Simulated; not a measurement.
System: CuMoF₆, space group P-1 (No. 2), 8 atoms in the cell, CuMoF6 type.

```cif
data_structure
_symmetry_space_group_name_H-M 'P 1'
_symmetry_Int_Tables_number 1
_cell_length_a 4.9199
_cell_length_b 5.0342
_cell_length_c 5.4381
_cell_angle_alpha 63.197
_cell_angle_beta 89.098
_cell_angle_gamma 61.281
_cell_volume 101.90
loop_
_atom_site_label
_atom_site_type_symbol
_atom_site_fract_x
_atom_site_fract_y
_atom_site_fract_z
_atom_site_occupancy
Cu1 Cu 0.00000 0.00000 0.00000 1
Mo1 Mo 0.50000 0.00000 0.50000 1
F1 F 0.75672 0.85075 0.24971 1
F2 F 0.24328 0.14925 0.75029 1
F3 F 0.58078 0.53806 0.73545 1
F4 F 0.41922 0.46194 0.26455 1
F5 F 0.12026 0.12914 0.26093 1
F6 F 0.87974 0.87086 0.73907 1
```

Computed with an electronic-structure code: DFT PBEsol+U, scalar-relativistic, plane waves, PAW, Ueff = 6 eV on Mo d, spin-polarised, 5×5×4 k mesh, 420 eV cutoff, Gaussian smearing of 0.05 eV.

How will the Mo d shell be filled?

Counting eigenvalues over 0.6 as filled, Mo has 2 filled d states (d²), 1 up and 1 down; the eigenvalues sum to 3.7. The small eigenvalues come from mixing with neighbours' orbitals.

Start of the run: total moment held at first, then free. Such runs often end in metastable states, so this need not be the lowest one. The atoms aren't at rest in this cell (largest force 0.5 eV/Å), so the relaxed material can differ.

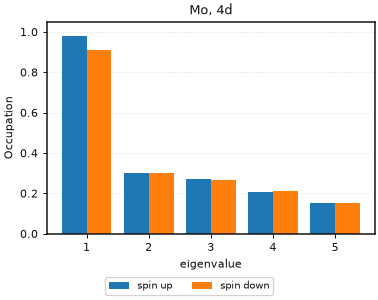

Eigenvalues of the local occupation matrix of the d shell (Löwdin-orthogonalised atomic projectors).

Run time: the run behind this (8 atoms in its input) took 29 s (wall time) on 4 threads of Arm Neoverse V2, with a peak memory of 0.8 GiB. The command was `dft run input.yaml --threads 4 --pin off --max-ram 6144MiB --backend cpu --events-out ev --progress --plain --runs-dir out`. The host was shared with other jobs. The program was a development build.
